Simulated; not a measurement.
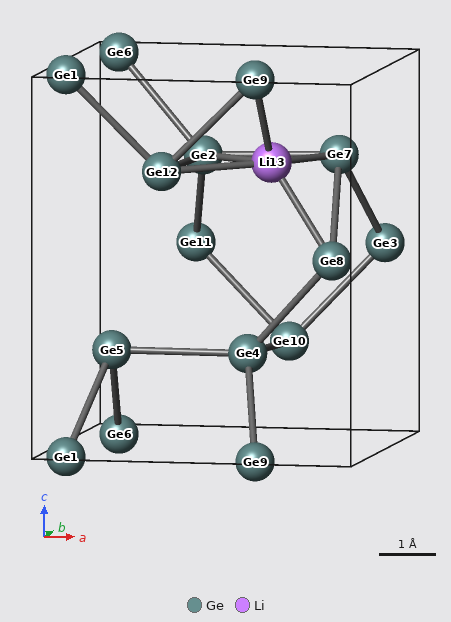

Fig. 1: The structure as given in the input (ball-and-stick view of the cell of the calculation, seen slightly off an axis; atoms are numbered from 1 in the order of the input). Near neighbours in the crystal (not all of them lie inside the picture): Ge has 4 Ge at 2.46 to 2.49 Å; Ge has 4 Ge at 2.46 to 2.49 Å and 1 Li at 1.78 to 2.17 Å; Li has 5 Ge at 1.78 to 2.17 Å.

Run report: LiGe₁₂, single-point calculation

LiGe₁₂ (defect cell, 13 atoms in the cell), computed with DFT LDA, scalar-relativistic, plane waves, PAW, PAW set soft_1, no spin polarisation.

The structure derives from an entry of the Crystallography Open Database. Figures and captions count atoms from 1; the log counts them from 0 in places.

Input file
```yaml
crystal:
  lattice:
    - [5.8744514485, 0.0, 0.0]
    - [0.0, 5.8744514485, 0.0]
    - [0.0, 0.0, 6.9129473587]
  atoms:
    - { symbol: Ge, position: [0.0885462923, 0.0885462923, 0.0] }
    - { symbol: Ge, position: [0.4114537077, 0.5885462923, 0.75] }
    - { symbol: Ge, position: [0.9114537077, 0.9114537077, 0.5] }
    - { symbol: Ge, position: [0.5885462923, 0.4114537077, 0.25] }
    - { symbol: Ge, position: [0.171840098, 0.3702689561, 0.2556300397] }
    - { symbol: Ge, position: [0.1297310439, 0.671840098, 0.0056300397] }
    - { symbol: Ge, position: [0.828159902, 0.6297310439, 0.7556300397] }
    - { symbol: Ge, position: [0.8702689561, 0.328159902, 0.5056300397] }
    - { symbol: Ge, position: [0.671840098, 0.1297310439, 0.9943699603] }
    - { symbol: Ge, position: [0.6297310439, 0.828159902, 0.2443699603] }
    - { symbol: Ge, position: [0.328159902, 0.8702689561, 0.4943699603] }
    - { symbol: Ge, position: [0.3702689561, 0.171840098, 0.7443699603] }
    - { symbol: Li, position: [-0.328159902, 0.3702689561, 0.7556300397] }
basis:
  ecutwfc: 420
kpoints:
  mp_grid: { grid: [4, 4, 4] }
hamiltonian:
  xc: lda
  pseudopotentials: { kind: paw, paw: { folder: soft_1 } }
scf:
  occupations: { method: gaussian, width: 0.05 }
output:
  forces: true
  stress: true
  eigenvalues: true
  write_density: true
  write_potential: true
  elf: true
  volumetric_format: npy
```

Command:
```bash
dft run input.yaml --threads 4 --pin off --max-ram 8192MiB --backend cpu --events-out ev --progress --plain --runs-dir out
```

Log
```
Warning: [file] the record states the generating functional pbe (its physics header spells it `PBE`), which answers neither for hamiltonian.xc's functional nor for the lda family's — results may be inconsistent (PPs are generated against a specific XC)
Warning: [file] the record states the generating functional pbe (its physics header spells it `PBE`), which answers neither for hamiltonian.xc's functional nor for the lda family's — results may be inconsistent (PPs are generated against a specific XC)
Engine: dft, aarch64-unknown-linux-gnu
Pseudopotentials: kind: paw
Pseudopotential: Ge, paw, valence charge 14, recommended cutoff 420 eV (normal), [file]
Pseudopotential: Li, paw, valence charge 3, recommended cutoff 420 eV (normal), [file]
Functional definition: SPW92
  exchange = slater_x
  correlation = pw_c
Crystal: 13 atoms, lattice volume = 238.560 Å³
Basis set: ecut = 420 eV, 4603 PW (Γ)
Bands: 103, of which v1, the nominal top of the filled ones, is band 86 counted from 1 (85 counted from 0)
Symmetry: 1 space group operations
Space group: P1 (ITA 1), of the structure as read, at distance tolerance 6.2e-5 Å
k-points: 36 of 64 (time reversal used)
Non-local potential: Ge, projectors of the file, l = 0: 2, l = 1: 2, l = 2: 3, l = 3: 1
Non-local potential: Li, projectors of the file, l = 0: 3, l = 1: 2, l = 2: 1
PAW form: soft (Blöchl's): semilocal exchange-correlation on the pseudo side does not see the compensation charge
PAW frozen core: Ge, regenerated for the run's functional, and the local potential with it (the file was generated under x = pbe(κ = 0.804, μ = 0.2195149727645171), c = pbe(β = 0.06672455060314922))
PAW one-centre angular grid: Ge, 590 points (default); XC on 64 Gauss nodes
PAW one-centre angular grid: Li, 110 points (default); XC on 64 Gauss nodes
Initial density: superposition of atomic densities (chi_scale 0.1, normalization cell, long waves kept (reshape's long-wave potential 0.04 eV rms))
Initial wavefunctions: pseudopotential atomic-orbital guess
Functional: x = slater, c = lda
SCF iter   1: F=—  HF=-50788.499829 eV  |F-HF|=—  |Δ(HF+E_count)|=         —  Δρ=4.28e-2  dr2=1.15e1  ethr=3.10e-3  ⟨swp⟩=5.8  Hψ=13144  notcnv=0  defer=39
preconditioner: auto → Kerker (q_TF=auto, 2.581 Å⁻¹)  [metal: Δε(μ)=0.009 eV  Ē_g=22.310 eV  σ=0.050 eV  W_gap=0.11  n_scr=80 (ndim 8)  ℏωp=31.3 eV  f_vac=0.000  D(μ)=5.43/eV (n_scr^D=28)]
SCF iter   2: F=—  HF=-50786.975763 eV  |F-HF|=—  |Δ(HF+E_count)|=    1.52e0  Δρ=2.74e-2  dr2=5.05e0  ethr=3.10e-3  ⟨swp⟩=2.0  Hψ=4531  notcnv=0  defer=369
SCF iter   3: F=—  HF=-50785.833381 eV  |F-HF|=—  |Δ(HF+E_count)|=    1.14e0  Δρ=6.10e-3  dr2=1.52e-1  ethr=2.95e-3  ⟨swp⟩=3.0  Hψ=6077  notcnv=0  defer=369
SCF iter   4: F=—  HF=-50785.777366 eV  |F-HF|=—  |Δ(HF+E_count)|=   5.60e-2  Δρ=3.53e-3  dr2=3.93e-2  ethr=8.87e-5  ⟨swp⟩=2.2  Hψ=7345  notcnv=0  defer=360
SCF iter   5: F=—  HF=-50785.769620 eV  |F-HF|=—  |Δ(HF+E_count)|=   7.75e-3  Δρ=8.91e-4  dr2=5.23e-3  ethr=2.30e-5  ⟨swp⟩=2.0  Hψ=6682  notcnv=0  defer=360
SCF iter   6: F=—  HF=-50785.768802 eV  |F-HF|=—  |Δ(HF+E_count)|=   8.18e-4  Δρ=4.00e-4  dr2=6.37e-4  ethr=3.06e-6  ⟨swp⟩=2.0  Hψ=6430  notcnv=0  defer=360
SCF iter   7: F=—  HF=-50785.768632 eV  |F-HF|=—  |Δ(HF+E_count)|=   1.70e-4  Δρ=1.92e-4  dr2=1.71e-4  ethr=3.72e-7  ⟨swp⟩=2.0  Hψ=6394  notcnv=0  defer=360
SCF iter   8: F=—  HF=-50785.768544 eV  |F-HF|=—  |Δ(HF+E_count)|=   8.83e-5  Δρ=7.40e-5  dr2=3.25e-5  ethr=1.00e-7  ⟨swp⟩=2.0  Hψ=6394  notcnv=0  defer=360
SCF iter   9: F=—  HF=-50785.768532 eV  |F-HF|=—  |Δ(HF+E_count)|=   1.16e-5  Δρ=2.76e-5  dr2=4.56e-6  ethr=1.90e-8  ⟨swp⟩=2.0  Hψ=6535  notcnv=0  defer=360
SCF iter  10: F=—  HF=-50785.768531 eV  |F-HF|=—  |Δ(HF+E_count)|=   9.33e-7  Δρ=8.76e-6  dr2=2.26e-7  ethr=2.67e-9  ⟨swp⟩=2.0  Hψ=6397  notcnv=0  defer=360
SCF iter  11: F=—  HF=-50785.768531 eV  |F-HF|=—  |Δ(HF+E_count)|=   7.79e-9  Δρ=4.57e-6  dr2=5.67e-8  ethr=5.85e-11  ⟨swp⟩=14.9  Hψ=30293  notcnv=0
SCF iter  12: F=-50785.768531 eV  HF=-50785.768531 eV  |F-HF|=4.66e-9  |Δ(HF+E_count)|=   6.69e-8  Δρ=1.53e-6  dr2=9.96e-9  ethr=3.31e-11  ⟨swp⟩=7.0  Hψ=20073  notcnv=0
SCF 1 converged in 12 iterations: F = -50785.768531 eV  dr2 = 9.96e-9
  greatest PAW one-centre occupation: 1.002 electrons in one spin orbital (limit 2), on the Li atom at site 12 (counted from 0), in its partial waves of l = 0
```

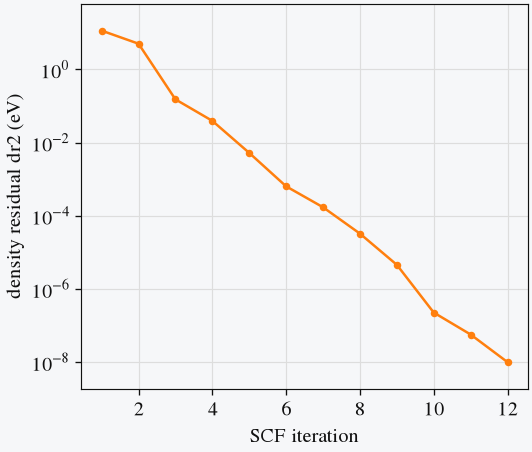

Fig. 2: Convergence of the self-consistent field: density residual dr2 against the SCF iteration. The residual falls at every step.

```
SCF converged after 12 iterations
Free energy (F): -50785.768531 eV
Harris-Foulkes:  -50785.768531 eV  (|F-HF|=4.66e-9)
Internal energy: -50785.761154 eV  (E = F + TS)
E sigma→0 (E₀):  -50785.764843 eV
Entropy (-TS):   -0.007377 eV (-0.567 meV/atom)
Fermi energy:    10.532540 eV
--- Per-component energies (eV) ---
  E_band       = -1614.451994
  E_kinetic    = 1153.157048
  E_local      = -24919.778697  (includes V_loc(G=0)·N_el)
  E_nonlocal   = 2624.399566
  E_hartree    = 11937.545515
  E_xc         = -877.161086
  E_vxc        = -813.054383  (∫ρ·V_xc dr)
  E_paw        = -23221.776974  (= ΣΔE_a)
  E_vpaw       = -3534.268233  (= ΣTr[D̂ρ^β])
  E_aug_tail   = 0.000447  (compensation charges beyond the density's cutoff)
  E_ewald      = -17505.046890
  E_core_change = 22.899918  (= ΣΔE_core)
  E_smearing   = -0.007377  (= −TS)
  E_closure    = 0.000000  (closes the sum)
  Σ components = -50785.768531   (vs F -50785.768531, Δ=0.00e0)
--- Forces (eV/Å), atoms counted from 1 ---
  atom   1  Ge     0.20454531     0.01012044     0.12159607
  atom   2  Ge    -2.40546768     2.10004070    -0.08335585
  atom   3  Ge     0.05440733    -0.16865544    -0.03531986
  atom   4  Ge     0.04653194    -0.04290785    -0.03646322
  atom   5  Ge    -0.10120606     0.06235241     0.10927647
  atom   6  Ge     0.13059868     0.08226485     0.14085775
  atom   7  Ge     3.24122294     5.44807786     0.07952592
  atom   8  Ge     1.01883957    -0.27992197    -1.73601536
  atom   9  Ge     0.06763480    -0.95849303     1.28433454
  atom  10  Ge    -0.03217274     0.07108687    -0.10538975
  atom  11  Ge    -0.06189813    -0.06678177    -0.08922913
  atom  12  Ge    -1.45454069    -1.00107867    -0.29861960
  atom  13  Li    -0.70849875    -5.25612008     0.64880310
  max |Σ_I F_I| component: 1.57e-5 eV/Å
--- Stress (GPa, compression-positive) ---
        7.998390       2.236254      -0.083436
        2.236255      10.022244       0.167775
       -0.083437       0.167775       3.972898
  P = ⅓ Tr σ = 7.3312 GPa (73.312 kbar)
--- Band table (eV; the first three rows and the last of 36) ---
  k-point 0: bands = ["-35.9263", "-14.9840", "-14.9443", "-14.9390", "-14.8909", "-14.8803", "-14.8723", "-14.8591", "-14.8437", "-14.8310", "-14.8265", "-14.8188", "-14.8081", "-14.8039", "-14.7998", "-14.7933", "-14.7844", "-14.7670", "-14.7629", "-14.7546", "-14.7456", "-14.7391", "-14.7355", "-14.7309", "-14.7225", "-14.7138", "-14.6996", "-14.6954", "-14.6908", "-14.6839", "-14.6798", "-14.6744", "-14.6700", "-14.6634", "-14.6508", "-14.6379", "-14.6312", "-14.6290", "-14.6217", "-14.6180", "-14.6107", "-14.6037", "-14.5966", "-14.5854", "-14.5846", "-14.5739", "-14.5692", "-14.5632", "-14.5592", "-14.5522", "-14.5368", "-14.5340", "-14.5242", "-14.5139", "-14.5120", "-14.5032", "-14.5011", "-14.4975", "-14.4685", "-14.4627", "-14.4550", "-3.1704", "-0.7621", "-0.6840", "0.0765", "0.7134", "0.7631", "0.8859", "3.0380", "3.4523", "3.5442", "3.7406", "4.1581", "5.4757", "5.6725", "5.7909", "6.0002", "6.3817", "6.4368", "6.5670", "7.4299", "8.2853", "8.4590", "8.5259", "9.2283", "10.9931", "11.0760", "11.4347", "11.8853", "12.7420", "13.0390", "13.1183", "13.2283", "13.8297", "13.9188", "14.3703", "14.5015", "15.6325", "15.6750", "15.9347", "15.9638", "16.2137", "16.5690"]
  k-point 1: bands = ["-35.9263", "-14.9842", "-14.9444", "-14.9387", "-14.8928", "-14.8817", "-14.8692", "-14.8594", "-14.8434", "-14.8315", "-14.8267", "-14.8197", "-14.8115", "-14.8048", "-14.7932", "-14.7907", "-14.7818", "-14.7661", "-14.7618", "-14.7547", "-14.7471", "-14.7413", "-14.7332", "-14.7304", "-14.7247", "-14.7134", "-14.7026", "-14.6961", "-14.6903", "-14.6854", "-14.6832", "-14.6766", "-14.6699", "-14.6618", "-14.6514", "-14.6415", "-14.6322", "-14.6267", "-14.6226", "-14.6166", "-14.6072", "-14.6025", "-14.5963", "-14.5858", "-14.5837", "-14.5720", "-14.5671", "-14.5627", "-14.5595", "-14.5540", "-14.5388", "-14.5355", "-14.5267", "-14.5135", "-14.5112", "-14.5048", "-14.4974", "-14.4954", "-14.4700", "-14.4611", "-14.4560", "-3.0007", "-1.7032", "0.0017", "0.2714", "0.4606", "0.8932", "1.4027", "2.4829", "3.0170", "3.7841", "3.8914", "4.0567", "4.9860", "5.1796", "6.1157", "6.5378", "6.8993", "6.9675", "7.1337", "7.3864", "8.0043", "8.3354", "8.4976", "8.6053", "11.2454", "11.5631", "11.6478", "11.7886", "11.9903", "12.0626", "12.2489", "12.7010", "13.6619", "14.1352", "14.8723", "15.1817", "15.3442", "15.6834", "15.8683", "15.9023", "16.1636", "16.4288"]
  k-point 2: bands = ["-35.9263", "-14.9844", "-14.9445", "-14.9384", "-14.8947", "-14.8821", "-14.8673", "-14.8597", "-14.8431", "-14.8317", "-14.8246", "-14.8218", "-14.8143", "-14.8030", "-14.7960", "-14.7865", "-14.7697", "-14.7663", "-14.7635", "-14.7587", "-14.7468", "-14.7442", "-14.7337", "-14.7279", "-14.7250", "-14.7072", "-14.7055", "-14.7023", "-14.6933", "-14.6861", "-14.6836", "-14.6772", "-14.6707", "-14.6609", "-14.6512", "-14.6478", "-14.6314", "-14.6262", "-14.6218", "-14.6144", "-14.6047", "-14.6010", "-14.5962", "-14.5865", "-14.5824", "-14.5701", "-14.5654", "-14.5633", "-14.5585", "-14.5556", "-14.5410", "-14.5374", "-14.5289", "-14.5129", "-14.5110", "-14.5047", "-14.4964", "-14.4923", "-14.4713", "-14.4594", "-14.4576", "-2.5036", "-2.4964", "0.0779", "0.3691", "0.7304", "0.9081", "1.8231", "1.9837", "3.1875", "3.3580", "3.9064", "3.9475", "4.9339", "4.9491", "6.3175", "6.4169", "7.2442", "7.3010", "7.5475", "7.7494", "8.1029", "8.2877", "8.7807", "8.8068", "10.1856", "10.4871", "10.5822", "10.9444", "12.6410", "12.8478", "12.9662", "13.1541", "13.8710", "14.1315", "14.2321", "14.3103", "15.0740", "15.3299", "15.3363", "15.4379", "16.6798", "16.8009"]
  k-point 35: bands = ["-35.9263", "-14.9778", "-14.9526", "-14.9355", "-14.8866", "-14.8710", "-14.8638", "-14.8527", "-14.8437", "-14.8346", "-14.8230", "-14.8214", "-14.8142", "-14.7961", "-14.7843", "-14.7799", "-14.7723", "-14.7707", "-14.7607", "-14.7482", "-14.7442", "-14.7372", "-14.7306", "-14.7250", "-14.7209", "-14.7131", "-14.7084", "-14.6998", "-14.6925", "-14.6865", "-14.6786", "-14.6744", "-14.6673", "-14.6615", "-14.6516", "-14.6422", "-14.6397", "-14.6292", "-14.6202", "-14.6121", "-14.6062", "-14.5930", "-14.5907", "-14.5805", "-14.5750", "-14.5707", "-14.5676", "-14.5590", "-14.5580", "-14.5513", "-14.5462", "-14.5362", "-14.5337", "-14.5322", "-14.5207", "-14.5147", "-14.5100", "-14.4984", "-14.4886", "-14.4755", "-14.4735", "-1.1473", "-1.0067", "-0.9565", "-0.9402", "-0.0950", "-0.0715", "0.1159", "0.1216", "4.6868", "4.7390", "4.8204", "4.9759", "6.4250", "6.7097", "6.8228", "6.9017", "7.6841", "7.8521", "8.0077", "8.1690", "8.4117", "8.4617", "8.4961", "8.5580", "10.3489", "10.5832", "10.7638", "10.8928", "11.2407", "11.4298", "11.5020", "11.5844", "13.3773", "13.4813", "13.4886", "13.6794", "14.8002", "14.8677", "15.0245", "15.0728", "15.7318", "15.8278"]
```

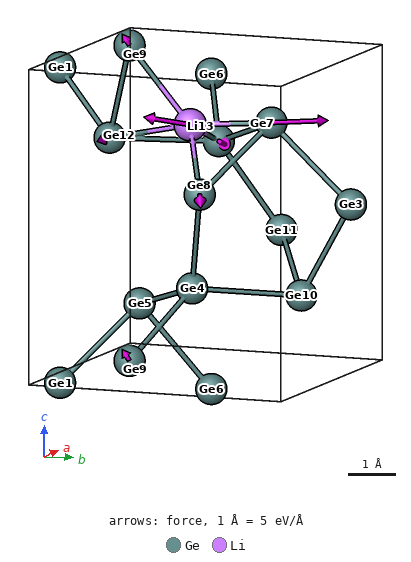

Fig. 3: Forces on the atoms as pink arrows (ball-and-stick view of the cell of the calculation, seen at an oblique angle; atoms are numbered from 1 in the order of the input); the smallest are left out. The largest act on Ge7 (6.34 eV/Å); Li13 (5.34 eV/Å); Ge2 (3.19 eV/Å); Ge8 (2.03 eV/Å). The geometry is not a stationary point of this energy.

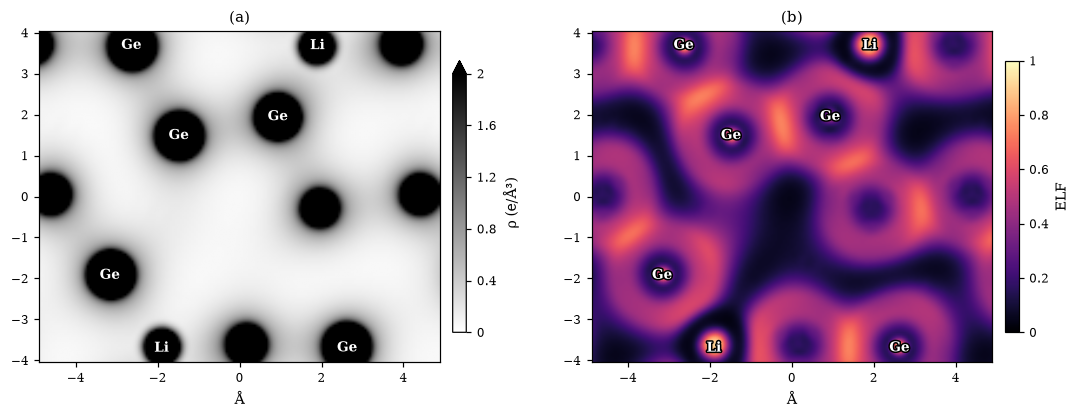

Fig. 4: (a) valence charge density (pseudo); (b) electron localisation function on the (111) plane of the calculation cell. Atoms in the plane: Ge and Li. Li–Ge (2.00 Å): the density is about 0.5 e/Å³ at the midpoint; the ELF is about 0.50 at the midpoint (no shared electron pair). Away from the nuclei the density in this plane falls to 0.05 e/Å³ at its lowest. The strong features right at Ge and Li lie inside the PAW spheres (semicore, d or f shells) and say nothing about bonding. In a PAW calculation such maps are meaningful between the atoms, not at the nuclei.

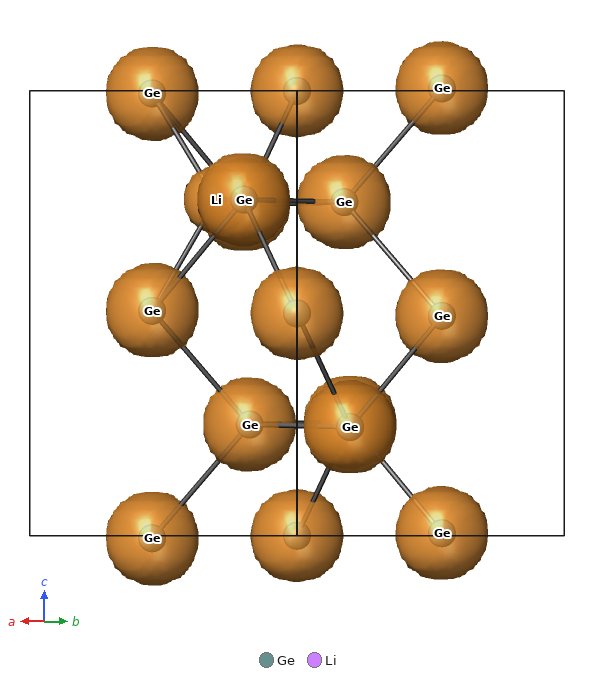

Fig. 5: Isosurface of the valence electron density at 1 e/Å³ (orange), seen along [110]. Sticks mark near contacts. The outline is the calculation cell. At this value the density breaks into separate islands; it holds about 70 % of the electrons treated as valence (semicore included). It is pinched off along the Li–Ge (1.78 Å), Ge–Ge (2.46 Å) and Li–Ge (2.00 Å) contacts. On the grid the lowest density along these lines, outside the cores, is 0.56 e/Å³ (Li–Ge, 1.78 Å), 0.48 e/Å³ (Ge–Ge, 2.46 Å) and 0.44 e/Å³ (Li–Ge, 2.00 Å).

Key numbers

```json
{"quantity": "outcome", "value": "converged"}
{"quantity": "electrons treated", "value": "171"}
{"quantity": "free energy", "value": "−50785.7685 eV"}
{"quantity": "Fermi energy", "value": "10.533 eV"}
{"quantity": "gap on the k-point mesh", "value": "none (metallic)"}
{"quantity": "pressure", "value": "7.33 GPa"}
{"quantity": "largest force (length of the vector)", "value": "6.340 eV/Å"}
{"quantity": "hardware", "value": "4 threads of Arm Neoverse N1, 98 GiB of memory available, shared host"}
{"quantity": "wall time", "value": "81 s (CPU time 5.3 min)"}
{"quantity": "peak memory", "value": "1.1 GiB"}
```

Notes

The program warns: the PAW datasets were made with another functional.
